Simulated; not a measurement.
# Cr (P6_3/mmc): a series of runs, part 2 of 2

Earlier steps stand in the parts before.

### Step 3. Relaxation of cell and atoms, revPBE+D4, collinear spin, ferromagnetic start

The input, input.yaml:

```yaml
crystal:
  lattice:
    - [2.714, 0.0, 0.0]
    - [-1.357, 2.3503929459, 0.0]
    - [0.0, 0.0, 4.41]
  atoms:
    - { symbol: Cr, position: [0.6666666667, 0.3333333333, 0.75], spin: 3.0 }
    - { symbol: Cr, position: [0.3333333333, 0.6666666667, 0.25], spin: 3.0 }
hamiltonian:
  xc: revpbe
  pseudopotentials: { kind: paw }
  dispersion: d4
magnetization:
  spin_polarized: true
kpoints:
  mp_grid: { grid: [11, 11, 6] }
scf:
  occupations: { method: fermi_dirac, width: 0.05 }
output:
  forces: true
  stress: true
  eigenvalues: true
  write_density: true
  write_potential: true
  elf: true
  volumetric_format: npy
relax:
  f_tol: 0.01
  max_steps: 40
  cell: { stress_tol: 0.05 }
```

Potentials or basis: built-in PAW.

Launch:

```sh
> dft run input.yaml --threads 2 --pin off --max-ram 5632MiB --backend cpu --events-out ev --progress --plain --runs-dir out
```

Standard output:

```text
Warning: RAYON_NUM_THREADS=2 ignored (pool sized by the plan → 2); use --threads N
Engine: dft, x86_64-unknown-linux-gnu
Pseudopotentials: kind: paw
Pseudopotential: Cr, paw, valence charge 14, recommended cutoff 420 eV (normal), Cr.paw
Functional definition: revPBE
  parameter kappa = 1.245
  parameter beta = 0.06672455060314922
  exchange = pbe_x(kappa = kappa, mu = beta*pi^2/3)
  correlation = pbe_c(beta = beta)
Crystal: 2 atoms, lattice volume = 28.131 Å³
Basis set: ecut = 420 eV, 549 PW (Γ), exchange–correlation on 40×40×60 points (8 copies of the dense FFT grid, shifted against one another)
Bands: 21, of which v1, the nominal top of the filled ones, is band 14 counted from 1 (13 counted from 0)
Symmetry: 24 space group operations
Space group: P63/mmc (ITA 194), of the structure as read, at distance tolerance 3.0e-5 Å
Magnetic group: BNS 194.263 (UNI 1493), of the structure as read, at distance tolerance 3.0e-5 Å
k-points: 64 of 726
Non-local potential: Cr, projectors of the file, l = 0: 3, l = 1: 2, l = 2: 3, l = 3: 1
PAW form: soft (Blöchl's): semilocal exchange-correlation on the pseudo side does not see the compensation charge
PAW frozen core: Cr, regenerated for the run's functional, and the local potential with it (the file was generated under x = pbe(κ = 0.804, μ = 0.2195149727645171), c = pbe(β = 0.06672455060314922))
PAW one-centre angular grid: Cr, 590 points (default); XC on 64 Gauss nodes
Initial density: superposition of atomic densities (chi_scale 0.1, normalization cell)
Starting moments: Σ|m| = 6 μB on 2 of 2 sites
Initial wavefunctions: pseudopotential atomic-orbital guess
Functional: x = revpbe(κ = 1.245, μ = 0.2195149727645171), c = pbe(β = 0.06672455060314922)
[... 181 lines left out ...]
  E_disp       = -1.500342  (pairwise vdW)
  E_core_change = -0.072849  (= ΣΔE_core)
  E_smearing   = -0.021043  (= −TS)
  E_closure    = -0.000000  (closes the sum)
  Σ components = -6762.564866   (vs F -6762.564866, Δ=0.00e0)
--- Forces (eV/Å), atoms counted from 1 ---
  atom   1  Cr     0.00000000    -0.00000000     0.00000000
  atom   2  Cr     0.00000000     0.00000000     0.00000000
  max |Σ_I F_I| component: 2.31e-18 eV/Å
--- Stress (GPa, compression-positive) ---
       -0.001892      -0.000000       0.000000
       -0.000000      -0.001892       0.000000
        0.000000       0.000000      -0.001755
  P = ⅓ Tr σ = -0.0018 GPa (-0.018 kbar)
--- Band table (eV; the first three rows and the last of 128) ---
  k-point 0 ↑: bands = ["-52.4213", "-52.2905", "-24.0481", "-23.3239", "-23.1421", "-23.1421", "-23.0739", "-23.0739", "11.5411", "15.0672", "17.9680", "18.8838", "18.8838", "18.9493", "19.2266", "19.2266", "20.3743", "20.3743", "21.5276", "21.5276", "27.5933"]
  k-point 1 ↑: bands = ["-52.4127", "-52.2994", "-24.0009", "-23.3738", "-23.1375", "-23.1375", "-23.0785", "-23.0785", "11.7923", "14.9596", "17.8883", "18.4742", "18.8631", "18.8631", "19.1691", "19.1691", "20.5003", "20.5003", "21.4921", "21.4921", "28.5240"]
  k-point 2 ↑: bands = ["-52.3889", "-52.3235", "-23.8711", "-23.5092", "-23.1251", "-23.1251", "-23.0910", "-23.0910", "12.5019", "14.4697", "17.6994", "17.7653", "18.8520", "18.8520", "19.0369", "19.0369", "20.7967", "20.7967", "21.3635", "21.3635", "30.7212"]
  k-point 63 ↓: bands = ["-52.1564", "-52.1564", "-23.8906", "-23.8906", "-23.6857", "-23.6857", "-23.4188", "-23.4188", "16.5026", "16.5026", "17.2834", "17.2834", "18.0628", "18.0628", "19.7070", "19.7070", "21.5602", "21.5602", "27.0265", "27.0265", "29.6779"]
--- Relaxed structure (7 steps of the walk, 7 accepted, 2 SCFs on fresh bases) ---
  F+E_penalty+E_count = -6762.56486575 eV   max|allowed force component| = 9.252e-18 eV/Å   (the final SCF, on the basis selected at the relaxed cell)
  cell:  # Å, volume = 23.2179 Å³
    - [2.464040273426655, 0.0, 0.0]
    - [-1.2320201367133274, 2.1339214727354374, 0.0]
    - [0.0, 0.0, 4.415662673824061]
  atoms:
    - { symbol: Cr, position: [0.6666666666666666, 0.3333333333333333, 0.7499999999999999] }
    - { symbol: Cr, position: [0.3333333333333333, 0.6666666666666666, 0.24999999999999997] }
```

v_z.tsv:

```text
# z_ang	v_es[eV]	v_tot_up[eV]	v_tot_dn[eV]
# format = dft-planar-average/11
# xc	revpbe
# density_cutoff_ev	1680
# datasets	Cr=:simpson_from_first_knot:soft:shift=312790
# lattice	2.464040273	0.000000000	0.000000000
# lattice	-1.232020137	2.133921473	0.000000000
# lattice	0.000000000	0.000000000	4.415662674
# sites	2
# site	24	1.232020137	0.711307158	3.311747005
# site	24	0.000000000	1.422614315	1.103915668
0.000000	1.830899e1	7.550628e0	7.550628e0
0.147189	1.762116e1	6.857083e0	6.857083e0
0.294378	1.522603e1	4.147449e0	4.147449e0
0.441566	1.149952e1	-4.077755e-1	-4.077755e-1
0.588755	7.532919e0	-5.587993e0	-5.587993e0
0.735944	4.247377e0	-1.021100e1	-1.021100e1
[... 22 lines left out ...]
4.121285	1.522603e1	4.147449e0	4.147449e0
4.268474	1.762116e1	6.857083e0	6.857083e0
```

Run time: 58 s. Hardware: 2 threads of Intel Xeon at 2.50GHz (Skylake/Cascade Lake), shared host; peak memory 0.39 GiB.

Results:

* Free energy: -6762.5649 eV
* Relaxed volume: 11.61 Å³/atom
* Relaxed cell: a = 2.464 Å, b = 2.464 Å, c = 4.416 Å, α = 90.00°, β = 90.00°, γ = 120.00°
* Space group after relaxing (to 0.05 Å): P6_3/mmc (No. 194)
* Energy gained by relaxing: 329.0 meV/atom
* Ionic steps: 9
* Pressure after relaxing: 0.0 GPa
* Band gap on the k mesh: none (metal or under the smearing width)
* Net moment: 0.00 μB per cell
* Absolute moment: 0.00 μB per cell

The path:
```
step  energy change (eV)  largest force (eV/Å)  volume (Å³)
   1              0.0000                0.0000        28.13
   2             -0.5222                0.0000        24.45
   3             -0.6166                0.0000        22.19
   4             -0.6540                0.0000        23.02
   5             -0.6614                0.0000        23.20
   6             -0.6614                0.0000        23.21
   7             -0.6580                0.0000        23.21
   8             -0.6580                0.0000        23.22
   9             -0.6580                0.0000        23.22
```

Final structure:
```xyz
2
Lattice="2.4640 0.0000 0.0000 -1.2320 2.1339 0.0000 0.0000 0.0000 4.4157" Properties=species:S:1:pos:R:3 pbc="T T T"
Cr    1.2320    0.7113    3.3117
Cr    0.0000    1.4226    1.1039
```

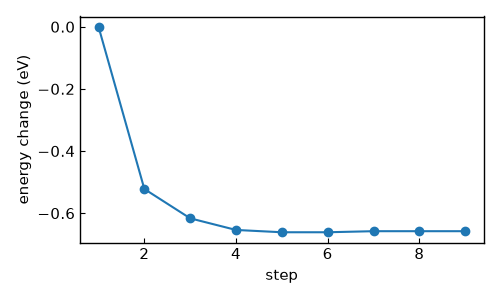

Energy along the run.

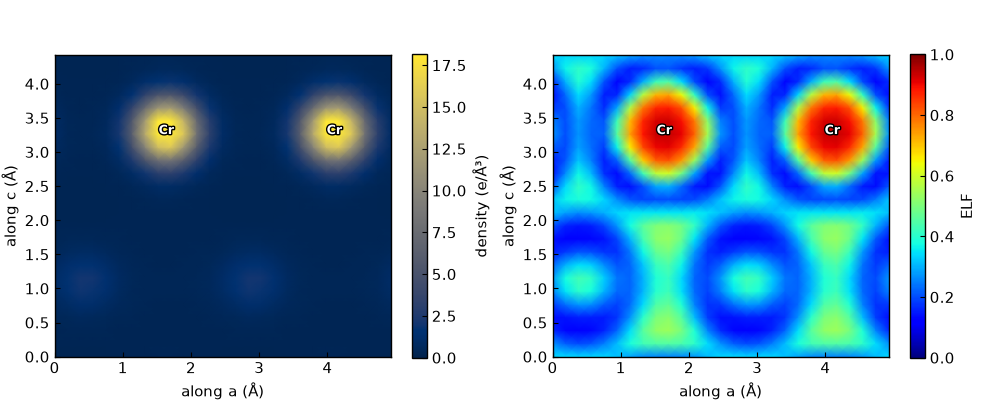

Density (left) and ELF (right) in the ac plane at y = 0.333 (fractional), which holds Cr. Only atoms in the plane are labelled; the density scale stops at 18.14 e/Å³. Both are smooth PAW fields of the valence electrons: close to the nuclei they are not physical.

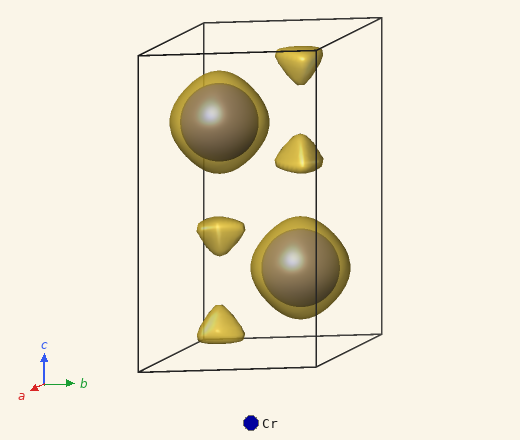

Surface of ELF = 0.48, just under the lower of the main maxima, in one cell; it is cut at the cell's faces.

Maxima of ELF: 0.54 between the atoms, 1.5 Å from Cr.

Caveat: the volume moved by over 15 %; the starting moments collapsed, and a magnetic state may lie lower; the plane-wave basis is chosen anew once the cell has moved, so the energies of steps on either side of that aren't comparable; the volume moved by -17 % from the deposited cell, more than functionals usually miss; pairwise dispersion overbinds metals, which lowers pressure and volume; the PAW data sets come from PBE, with cores solved anew for the run's functional, which leaves a small shift of forces and pressure; the starting moments weren't kept.

### Step 4. Relaxation of cell and atoms, BLYP, collinear spin, ferromagnetic start

Changes to input.yaml since step 3:

```diff
@@ -9,5 +9,4 @@
 hamiltonian:
-  xc: revpbe
+  xc: blyp
   pseudopotentials: { kind: paw }
-  dispersion: d4
 magnetization:
@@ -22,6 +21,2 @@
   eigenvalues: true
-  write_density: true
-  write_potential: true
-  elf: true
-  volumetric_format: npy
 relax:
```

Launch:

```sh
> dft run input.yaml --threads 2 --pin off --max-ram 5632MiB --backend cpu --events-out ev --progress --plain --runs-dir out
```

Run time: 53 s. Hardware: 2 threads of Intel Xeon at 2.50GHz (Skylake/Cascade Lake), shared host; peak memory 0.39 GiB.

Results (log left out):

* Free energy: -6768.4269 eV
* Relaxed volume: 12.32 Å³/atom
* Relaxed cell: a = 2.502 Å, b = 2.502 Å, c = 4.546 Å, α = 90.00°, β = 90.00°, γ = 120.00°
* Space group after relaxing (to 0.05 Å): P6_3/mmc (No. 194)
* Energy gained by relaxing: 188.3 meV/atom
* Ionic steps: 9
* Pressure after relaxing: 0.0 GPa
* Band gap on the k mesh: none (metal or under the smearing width)
* Net moment: 0.00 μB per cell
* Absolute moment: 0.00 μB per cell

Step by step:
```
step  energy change (eV)  largest force (eV/Å)  volume (Å³)
   1              0.0000                0.0000        28.13
   2             -0.2931                0.0000        24.72
   3             -0.3482                0.0000        23.96
   4             -0.3769                0.0000        24.54
   5             -0.3772                0.0000        24.63
   6             -0.3772                0.0000        24.64
   7             -0.3765                0.0000        24.64
   8             -0.3765                0.0000        24.64
   9             -0.3765                0.0000        24.64
```

Final structure:
```
Cr
1.0
     2.50169    0.00000    0.00000
    -1.25085    2.16653    0.00000
     0.00000    0.00000    4.54572
Cr
2
Direct
  0.66667 0.33333 0.75000
  0.33333 0.66667 0.25000
```

Levels at points of the mesh, in eV from the Fermi level:
Spin up:
| k point | band 10 | band 11 | band 12 | band 13 | band 14 | band 15 | band 16 | band 17 | band 18 | band 19 |
| --- | --- | --- | --- | --- | --- | --- | --- | --- | --- | --- |
| (0.00, 0.00, 0.00) | -3.97 | -1.34 | -0.36 | -0.36 | -0.21 | -0.07 | -0.07 | 1.06 | 1.06 | 2.07 |
| (0.00, 0.00, -0.50) | -5.47 | -1.65 | -1.65 | -0.33 | -0.33 | -0.33 | -0.33 | 1.70 | 1.70 | 1.70 |
Spin down:
| k point | band 10 | band 11 | band 12 | band 13 | band 14 | band 15 | band 16 | band 17 | band 18 | band 19 |
| --- | --- | --- | --- | --- | --- | --- | --- | --- | --- | --- |
| (0.00, 0.00, 0.00) | -3.97 | -1.34 | -0.36 | -0.36 | -0.21 | -0.07 | -0.07 | 1.06 | 1.06 | 2.07 |
| (0.00, 0.00, -0.50) | -5.47 | -1.65 | -1.65 | -0.33 | -0.33 | -0.33 | -0.33 | 1.70 | 1.70 | 1.70 |

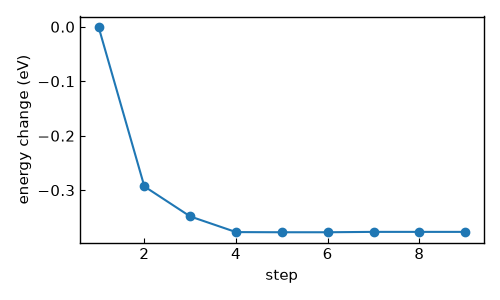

Energy along the run.

Caveat: the starting moments collapsed, and a magnetic state may lie lower; the plane-wave basis is chosen anew once the cell has moved, so the energies of steps on either side of that aren't comparable; the volume moved by -12 % from the deposited cell, more than functionals usually miss; the PAW data sets come from PBE, with cores solved anew for the run's functional, which leaves a small shift of forces and pressure; the starting moments weren't kept.

### Step 5. Single point, PBE, collinear spin, ferromagnetic start

Changes to input.yaml since step 4:

```diff
@@ -9,3 +9,3 @@
 hamiltonian:
-  xc: blyp
+  xc: pbe
   pseudopotentials: { kind: paw }
@@ -16,3 +16,3 @@
 scf:
-  occupations: { method: fermi_dirac, width: 0.05 }
+  occupations: { method: gaussian, width: 0.012 }
 output:
@@ -21,5 +21,5 @@
   eigenvalues: true
-relax:
-  f_tol: 0.01
-  max_steps: 40
-  cell: { stress_tol: 0.05 }
+  write_density: true
+  write_potential: true
+  elf: true
+  volumetric_format: npy
```

Potentials or basis: built-in PAW.

Launch:

```sh
> dft run input.yaml --threads 2 --pin off --max-ram 5632MiB --backend cpu --events-out ev --progress --plain --runs-dir out
```

Standard output:

```text
Warning: RAYON_NUM_THREADS=2 ignored (pool sized by the plan → 2); use --threads N
[... 3 set-up lines as earlier in the session ...]
Functional definition: PBE
[... 4 set-up lines as earlier in the session ...]
Crystal: 2 atoms, lattice volume = 28.131 Å³
Basis set: ecut = 420 eV, 549 PW (Γ), exchange–correlation on 40×40×60 points (8 copies of the dense FFT grid, shifted against one another)
Bands: 21, of which v1, the nominal top of the filled ones, is band 14 counted from 1 (13 counted from 0)
[... 2 set-up lines as earlier in the session ...]
Magnetic group: BNS 194.263 (UNI 1493), of the structure as read, at distance tolerance 3.0e-5 Å
k-points: 64 of 726
[... 4 set-up lines as earlier in the session ...]
Starting moments: Σ|m| = 6 μB on 2 of 2 sites
[... 1 set-up line as earlier in the session ...]
Functional: x = pbe(κ = 0.804, μ = 0.2195149727645171), c = pbe(β = 0.06672455060314922)
[... 32 lines left out ...]
Per-site moments (μB) at R_I (Å): [(0.8037641075543869, 1.1158327308725133), (0.8037641075543868, 1.1158327308725133)]
Free energy (F): -6754.143835 eV
Harris-Foulkes:  -6754.143835 eV  (|F-HF|=1.82e-11)
Internal energy: -6754.143581 eV  (E = F + TS)
E sigma→0 (E₀):  -6754.143708 eV
Entropy (-TS):   -0.000254 eV (-0.127 meV/atom)
Fermi energy:    15.269257 eV
--- Per-component energies (eV) ---
  E_band       = -392.811178
  E_kinetic    = 678.694391
  E_local      = -2696.328664  (includes V_loc(G=0)·N_el)
  E_nonlocal   = 157.190782
  E_hartree    = 1148.731547
  E_xc         = -276.584965
  E_vxc        = -352.560456  (∫ρ·V_xc dr)
  E_paw        = -2389.025492  (= ΣΔE_a)
  E_vpaw       = -477.271334  (= ΣTr[D̂ρ^β])
  E_aug_tail   = 0.000784  (compensation charges beyond the density's cutoff)
  E_ewald      = -3376.821965
  E_smearing   = -0.000254  (= −TS)
  E_closure    = -0.000000  (closes the sum)
  Σ components = -6754.143835   (vs F -6754.143835, Δ=0.00e0)
--- Forces (eV/Å), atoms counted from 1 ---
  atom   1  Cr     0.00000000     0.00000000     0.00000000
  atom   2  Cr     0.00000000    -0.00000000     0.00000000
  max |Σ_I F_I| component: 0.00e0 eV/Å
--- Stress (GPa, compression-positive) ---
      -26.883137       0.000000       0.000000
       -0.000000     -26.883137       0.000000
        0.000000       0.000000     -22.935795
  P = ⅓ Tr σ = -25.5674 GPa (-255.674 kbar)
--- Band table (eV; the first three rows and the last of 128) ---
  k-point 0 ↑: bands = ["-56.6649", "-56.5768", "-28.1329", "-27.8050", "-27.8050", "-27.7385", "-27.7385", "-27.6446", "8.0832", "11.6715", "14.5869", "14.5869", "14.6405", "14.9554", "14.9554", "15.4276", "15.4276", "15.6421", "16.6700", "16.6700", "22.5351"]
  k-point 1 ↑: bands = ["-56.6591", "-56.5828", "-28.1010", "-27.8006", "-27.8006", "-27.7430", "-27.7430", "-27.6781", "8.3272", "11.5613", "14.5248", "14.5248", "14.5510", "14.8727", "14.8727", "15.0660", "15.6036", "15.6036", "16.6538", "16.6538", "23.6195"]
  k-point 2 ↑: bands = ["-56.6430", "-56.5990", "-28.0131", "-27.7884", "-27.7884", "-27.7690", "-27.7552", "-27.7552", "9.0237", "11.0388", "14.2997", "14.3315", "14.4717", "14.4717", "14.6915", "14.6915", "15.9654", "15.9654", "16.5562", "16.5562", "26.0597"]
  k-point 63 ↓: bands = ["-55.7303", "-55.7303", "-27.2920", "-27.2920", "-27.1634", "-27.1634", "-26.9792", "-26.9792", "13.3725", "13.3725", "14.0386", "14.0386", "14.5460", "14.5460", "16.1793", "16.1793", "17.5017", "17.5017", "21.4836", "21.4836", "23.8300"]
```

v_z.tsv:

```text
# z_ang	v_es[eV]	v_tot_up[eV]	v_tot_dn[eV]
# format = dft-planar-average/11
# xc	pbe
# density_cutoff_ev	1680
# datasets	Cr=:simpson_from_first_knot:soft
# lattice	2.714000000	0.000000000	0.000000000
# lattice	-1.357000000	2.350392946	0.000000000
# lattice	0.000000000	0.000000000	4.410000000
# sites	2
# site	24	1.357000000	0.783464315	3.307500000
# site	24	0.000000000	1.566928631	1.102500000
0.000000	1.526575e1	5.081615e0	5.178522e0
0.147000	1.468495e1	4.434930e0	4.571067e0
0.294000	1.267802e1	2.050572e0	2.277450e0
0.441000	9.564742e0	-1.842339e0	-1.510306e0
0.588000	6.235761e0	-6.207984e0	-5.797644e0
0.735000	3.428179e0	-1.008721e1	-9.644784e0
[... 22 lines left out ...]
4.116000	1.267802e1	2.050572e0	2.277450e0
4.263000	1.468495e1	4.434930e0	4.571067e0
```

Wall time 25 s (2 threads of Intel Xeon at 2.50GHz (Skylake/Cascade Lake), shared host); peak memory 0.53 GiB.

Results:

```yaml
Free_energy: -6754.1438 eV
Pressure: -25.6 GPa
Band_gap_on_the_k_mesh: none (metal or under the smearing width)
Net_moment: 1.75 μB per cell
Absolute_moment: 1.75 μB per cell
Site_moments: Cr +0.80 μB
```

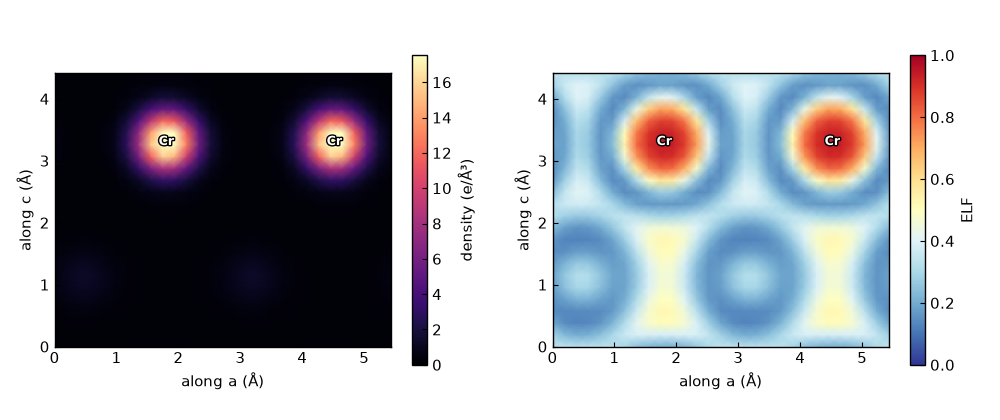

Density (left) and ELF (right) in the ac plane at y = 0.333 (fractional), which holds Cr. Only atoms in the plane are labelled; the density scale stops at 17.53 e/Å³. Both are smooth PAW fields of the valence electrons: close to the nuclei they are not physical.

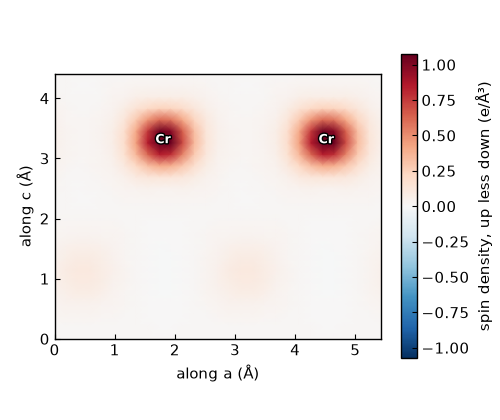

Spin density in the ac plane at y = 0.333 (fractional), which holds Cr.

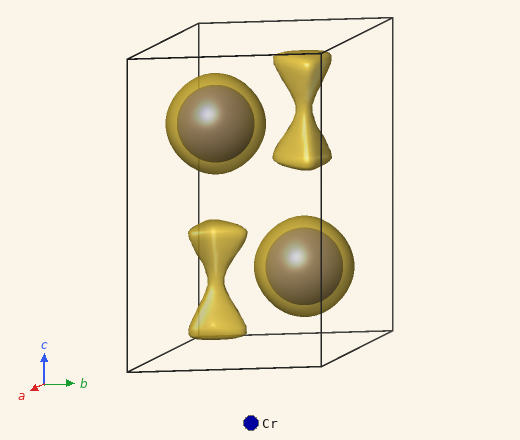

Surface of ELF = 0.46, just under the lower of the main maxima, in one cell; it is cut at the cell's faces.

ELF peaks at 0.52 between the atoms, 1.6 Å from Cr.

Caveat: so large a pressure means that the cell lies far from this level's equilibrium, or that cutoff or potentials fall short.
